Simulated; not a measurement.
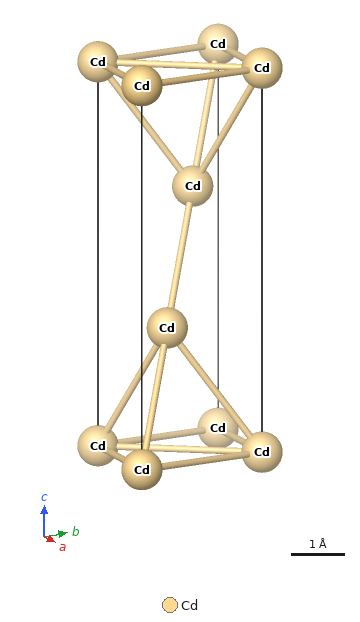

Fig. 1: The structure as given in the input (ball-and-stick view of the cell 3 times as large as that of the calculation, set on its symmetry axes, seen slightly off an axis).

Single-point calculation of Cd (charge +0.5)

The run: single-point calculation of Cd (R-3m, 1 atom in the cell, total charge +0.5). Method and program: DFT LDA, scalar-relativistic, plane waves, PAW, no spin polarisation.

The structure derives from a Materials Project entry.

Log
```
Engine: dft, aarch64-unknown-linux-gnu
Pseudopotentials: kind: paw
Pseudopotential: Cd, paw, valence charge 20, recommended cutoff 420 eV (normal), Cd.paw
Functional definition: SPW92
  exchange = slater_x
  correlation = pw_c
Crystal: 1 atoms, lattice volume = 21.939 Å³
Basis set: ecut = 420 eV, 435 PW (Γ)
Bands: 14, of which v1, the nominal top of the filled ones, is band 10 counted from 1 (9 counted from 0)
Symmetry: 12 space group operations
Space group: R-3m (ITA 166), of the structure as read, at distance tolerance 2.8e-5 Å
k-points: 344 of 3375
Non-local potential: Cd, projectors of the file, l = 0: 3, l = 1: 2, l = 2: 2, l = 3: 1
PAW form: soft (Blöchl's): semilocal exchange-correlation on the pseudo side does not see the compensation charge
PAW frozen core: Cd, regenerated for the run's functional, and the local potential with it (the file was generated under x = pbe(κ = 0.804, μ = 0.2195149727645171), c = pbe(β = 0.06672455060314922))
PAW one-centre angular grid: Cd, 590 points (default); XC on 64 Gauss nodes
Initial density: superposition of atomic densities (neutral atoms scaled as one to the charged cell's electrons: chi_scale 0, normalization atom), corrected by the library's trained network
Initial wavefunctions: pseudopotential atomic-orbital guess
Functional: x = slater, c = lda
SCF iter   1: F=—  HF=-8126.225069 eV  |F-HF|=—  |Δ(HF+E_count)|=         —  Δρ=1.55e-1  dr2=4.44e0  ethr=1.77e-3  ⟨swp⟩=5.5  Hψ=26197  notcnv=0
preconditioner: auto → none  [metal: Δε(μ)=0.036 eV  Ē_g=18.722 eV  σ=0.050 eV  W_gap=0.35  n_scr=8 (ndim 8)  ℏωp=26.9 eV  f_vac=0.000  D(μ)=0.33/eV (n_scr^D=0)  sad-step TF]
SCF iter   2: F=—  HF=-8124.684448 eV  |F-HF|=—  |Δ(HF+E_count)|=    1.54e0  Δρ=4.70e-2  dr2=5.95e-1  ethr=1.77e-3  ⟨swp⟩=3.0  Hψ=13588  notcnv=0  defer=72
SCF iter   3: F=—  HF=-8124.498165 eV  |F-HF|=—  |Δ(HF+E_count)|=   1.86e-1  Δρ=1.33e-2  dr2=1.54e-2  ethr=1.77e-3  ⟨swp⟩=2.4  Hψ=9475  notcnv=0  defer=72
SCF iter   4: F=—  HF=-8124.505886 eV  |F-HF|=—  |Δ(HF+E_count)|=   7.72e-3  Δρ=1.81e-3  dr2=2.92e-4  ethr=7.91e-5  ⟨swp⟩=2.0  Hψ=11223  notcnv=0  defer=71
SCF iter   5: F=—  HF=-8124.506462 eV  |F-HF|=—  |Δ(HF+E_count)|=   5.75e-4  Δρ=3.26e-4  dr2=1.79e-5  ethr=1.50e-6  ⟨swp⟩=2.0  Hψ=7841  notcnv=0  defer=71
SCF iter   6: F=—  HF=-8124.506458 eV  |F-HF|=—  |Δ(HF+E_count)|=   3.28e-6  Δρ=4.04e-6  dr2=1.06e-9  ethr=5.13e-10  ⟨swp⟩=5.0  Hψ=25238  notcnv=0
SCF iter   7: F=-8124.506458 eV  HF=-8124.506458 eV  |F-HF|=1.27e-11  |Δ(HF+E_count)|=  6.04e-10  Δρ=2.51e-7  dr2=1.12e-11  ethr=5.45e-12  ⟨swp⟩=1.1  Hψ=13729  notcnv=0
SCF 1 converged in 7 iterations: F = -8124.506458 eV  dr2 = 1.12e-11
  greatest PAW one-centre occupation: 1.000 electrons in one spin orbital (limit 2), on the Cd atom at site 0 (counted from 0), in its partial waves of l = 0
SCF converged after 7 iterations
Free energy (F): -8124.506458 eV
Harris-Foulkes:  -8124.506458 eV  (|F-HF|=1.27e-11)
Internal energy: -8124.506099 eV  (E = F + TS)
E sigma→0 (E₀):  -8124.506279 eV
Entropy (-TS):   -0.000359 eV (-0.359 meV/atom)
Fermi energy:    12.769669 eV
--- Per-component energies (eV) ---
  E_band       = -409.011373
  E_kinetic    = 498.299844
  E_local      = -2961.127056  (includes V_loc(G=0)·N_el)
  E_nonlocal   = 38.655772
  E_hartree    = 1384.551897
  E_xc         = -170.749935
  E_vxc        = -215.160348  (∫ρ·V_xc dr)
  E_paw        = -3945.401364  (= ΣΔE_a)
  E_vpaw       = -538.783147  (= ΣTr[D̂ρ^β])
  E_aug_tail   = 0.000010  (compensation charges beyond the density's cutoff)
  E_ewald      = -2969.501836
  E_core_change = 0.766569  (= ΣΔE_core)
  E_smearing   = -0.000359  (= −TS)
  E_closure    = 0.000000  (closes the sum)
  E_deformation_potential = 9.178237  (in the stress; not in F)
  Σ components = -8124.506458   (vs F -8124.506458, Δ=0.00e0)
--- Forces (eV/Å), atoms counted from 1 ---
  atom   1  Cd     0.00000000     0.00000000     0.00000000
  max |Σ_I F_I| component: 5.14e-34 eV/Å
--- Stress (GPa, compression-positive) ---
       -5.050856      -0.000000      -0.000000
       -0.000000      -5.050856       0.000000
       -0.000000       0.000000      -4.187518
  P = ⅓ Tr σ = -4.7631 GPa (-47.631 kbar)
--- Band table (eV; the first three rows and the last of 344) ---
  k-point 0: bands = ["-88.6843", "-49.8136", "-49.8072", "-49.8072", "4.9165", "4.9165", "5.1206", "5.4846", "5.4846", "5.5283", "27.2700", "28.0843", "28.0843", "30.7726"]
  k-point 1: bands = ["-88.6842", "-49.8142", "-49.8083", "-49.8073", "4.9151", "4.9272", "5.1332", "5.4810", "5.4825", "5.6408", "26.5122", "27.5634", "27.9994", "30.5401"]
  k-point 2: bands = ["-88.6840", "-49.8165", "-49.8107", "-49.8077", "4.8835", "4.9511", "5.1768", "5.4784", "5.4833", "5.9932", "24.2594", "27.5113", "27.7785", "30.1356"]
  k-point 343: bands = ["-88.6807", "-49.8561", "-49.8165", "-49.8159", "4.5752", "4.9980", "5.0352", "5.8313", "5.8671", "12.4736", "13.8486", "24.4395", "25.1482", "26.2006"]
--- Bader charges: 1 site ---
  site symbol  charge [e]  shift [e]
     0     Cd      0.5000     0.0000
  estimated error of the sums over rays = 3.9e-7 e
```

The run was set up as follows.

Input file
```yaml
crystal:
  lattice:
    - [1.6080291515, 0.9283960635, 2.44928741]
    - [-1.6080291515, 0.9283960635, 2.44928741]
    - [0.0, -1.856792127, 2.44928741]
  atoms:
    - { symbol: Cd, position: [0.0, 0.0, 0.0] }
total_charge: 0.5
basis:
  ecutwfc: 420
  fft_grid_basis: typed
kpoints:
  mp_grid: { grid: [15, 15, 15] }
hamiltonian:
  xc: lda
  pseudopotentials: { kind: paw }
scf:
  occupations: { method: gaussian, width: 0.05 }
output:
  forces: true
  stress: true
  eigenvalues: true
  bader: true
  write_density: true
  volumetric_format: npy
```

Run as:
```bash
dft run input.yaml --threads 1 --pin off --max-ram 2560MiB --backend cpu --events-out ev --progress --plain --runs-dir out
```

Summary

```csv
quantity,value
outcome,converged
space group (tolerance 0.01 Å),R-3m (166)
electrons treated,19.500
free energy,−8124.5065 eV
Fermi energy,12.770 eV
gap on the k-point mesh,none (metallic)
pressure,−4.76 GPa
largest force (length of the vector),under 0.001 eV/Å
hardware,"1 thread of Arm Neoverse N1, 98 GiB of memory available, shared host"
wall time,15 s
peak memory,0.35 GiB
```
